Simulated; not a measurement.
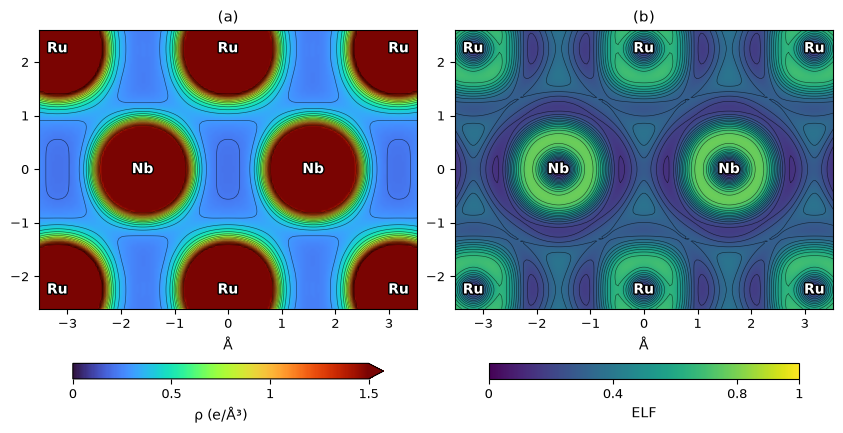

*NbRu. (a) valence pseudo-density; (b) ELF on the (011̄) plane of the conventional cell.*

Space group Pm-3m; computed pressure about −14 GPa in this cell.

Level of theory: the program Kohn-Sham DFT of a periodic cell, LDA, spin-orbit coupling, built-in PAW.

Core electrons are frozen (PAW), and the valence fields are smoothed inside the atomic spheres.

```
CELL_PARAMETERS angstrom
3.18400 0.00000 0.00000
0.00000 3.18400 0.00000
0.00000 0.00000 3.18400
ATOMIC_POSITIONS crystal
Ru 0.50000 0.50000 0.50000
Nb 0.00000 0.00000 0.00000
```

### Describe what can be read from this map.

Atoms in the plane: Ru and Nb. Nb–Ru (2.76 Å): ρ is about 0.34 e/Å³ halfway; the ELF is about 0.30 at the midpoint; no localised pair shows between them. Between the atoms the lowest density in this plane is 0.21 e/Å³. The features right at Ru and Nb lie inside the PAW spheres, where the map follows smoothed inner orbitals and isn't to be read closely.

Timing: the LDA single point with spin-orbit coupling behind this (2 atoms in its input) took 9.2 s of wall time on one thread of Arm Neoverse V2, with a peak memory of 0.41 GiB. The host was shared, so the time is rough. The program was a development build.
